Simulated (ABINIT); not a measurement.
# Counting the atoms in a cell of Cu₂O

Cuprite (Cu₂O) (space group Pn3̄m, No. 224), with a = 4.173 Å. This is the relaxed structure, by LDA in ABINIT.

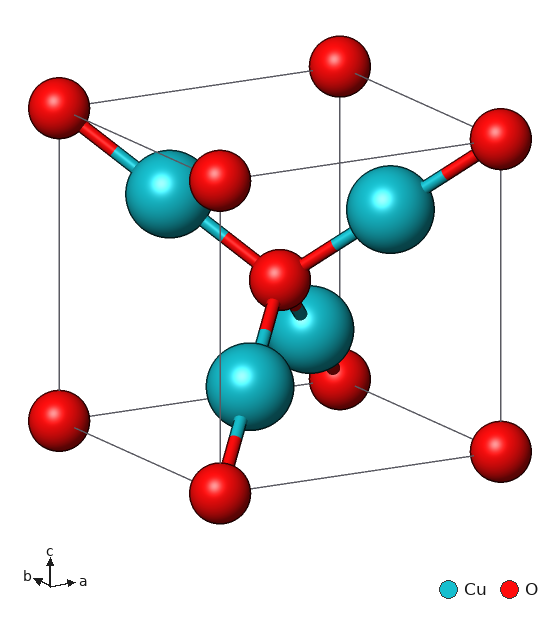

The picture shows more atoms than one cell owns: a corner is shared by eight cells, an edge by four and a face by two. That gives:

| element | place | drawn | share of each | atoms |
| --- | --- | --- | --- | --- |
| Cu | inside | 4 | 1 | 4 |
| O | at a corner | 8 | 1/8 | 1 |
| O | inside | 1 | 1 | 1 |

So the cell holds 4 Cu and 2 O, which is two formula units of Cu₂O.

Its volume is 72.68 Å³ and the atoms in it weigh 286.18 u, so the density is 286.18 × 1.6605 / 72.68 = 6.54 g/cm³.

Cost of the run (ABINIT, relax cell and atoms, LDA, Cu2O, 6 atoms, k-mesh 6×6×6, cutoff 544.2 eV): 4.3 min of wall time on 4 MPI ranks of Arm Neoverse V1, shared host.
